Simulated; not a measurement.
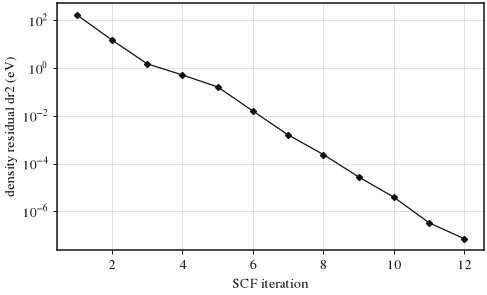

The plot shows the SCF iterations of a calculation: density residual dr2. The starting density is a sum of atomic densities corrected by a trained network.

Cs₂RbTlF₆ (10 atoms in the cell, total charge −6), run with an electronic-structure code.

```
crystal:
  lattice:
    - [0.0, 4.8950217214, 4.8950217214]
    - [4.8950217214, 0.0, 4.8950217214]
    - [4.8950217214, 4.8950217214, 0.0]
  atoms:
    - { symbol: Cs, position: [0.25, 0.25, 0.25] }
    - { symbol: Cs, position: [0.75, 0.75, 0.75] }
    - { symbol: Rb, position: [0.5, 0.5, 0.5] }
    - { symbol: Tl, position: [0.0, 0.0, 0.0] }
    - { symbol: F, position: [0.2745042224, 0.7254957776, 0.8351012199] }
    - { symbol: F, position: [0.1648987801, 0.8351012199, 0.2745042224] }
    - { symbol: F, position: [0.8351012199, 0.1648987801, 0.7254957776] }
    - { symbol: F, position: [0.775480321, 0.775480321, 0.224519679] }
    - { symbol: F, position: [0.224519679, 0.224519679, 0.775480321] }
    - { symbol: F, position: [0.7254957776, 0.2745042224, 0.1648987801] }
basis:
  ecutwfc: 420
kpoints:
  mp_grid: { grid: [4, 4, 4] }
hamiltonian:
  xc: pbe
scf:
  occupations: { method: gaussian, width: 0.05 }
  max_iter: 60
output:
  forces: true
  eigenvalues: true
  stress: true
total_charge: -6
```

Run as:
```bash
dft run input.yaml --threads 2 --pin off --max-ram 5120MiB --backend cpu --events-out ev --progress --plain --runs-dir out
```

How did this run end?

Converged, in 12 iterations. The residual falls at every step.

Is anything amiss with this input?

The input holds a fault (a charge that the system can't hold). The SCF closed all the same, which doesn't make the results meaningful for the real system.

The run behind this (10 atoms in its input) took 9.8 s (wall time) on 2 threads of Arm Neoverse V1, with a peak memory of 0.6 GiB. The host was shared, and the program was a development build.
